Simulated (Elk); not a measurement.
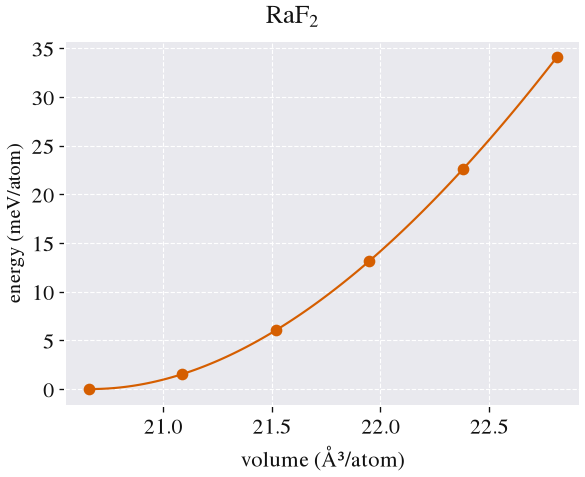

The picture above shows the energy against volume for RaF₂, space group Fm-3m (No. 225).

Cell as given: a = 4.503 Å, b = 4.503 Å, c = 4.503 Å, α = 60.00°, β = 60.00°, γ = 60.00°; 3 atoms.

How it was computed, with Elk 11.2.3 (patched build): all-electron LAPW DFT, no spin polarisation; energies at scaled volumes of the given cell, shape and fractions fixed, counted from the fit's minimum, third-order Birch-Murnaghan fit. Level: PBEsol with D3(BJ).

k mesh 7×7×7; occupations Fermi–Dirac; smearing width 0.05 eV; potentials APW+lo converged; program settings rgkmax 10.

### What equilibrium volume and bulk modulus follow from the curve?

A third-order Birch–Murnaghan fit gives V0 = 20.67 Å³/atom, B0 = 60 GPa and B′ = 5.0.

Limits of the calculation: the fit and the printed pressures don't fully agree, or the minimum lies near the end of the range; spin-orbit coupling left out, heavy elements.

The computed values:

```tsv
volume (Å³/atom)	energy (meV/atom)
20.66	0.00
21.09	1.53
21.52	6.05
21.95	13.18
22.38	22.61
22.81	34.08
```

Cost: the PBEsol+D3(BJ) equation of state behind this (3 atoms in its input) took 8.3 min of wall time on 4 threads of AMD EPYC 7571. The host was shared with other jobs, which can slow a run.
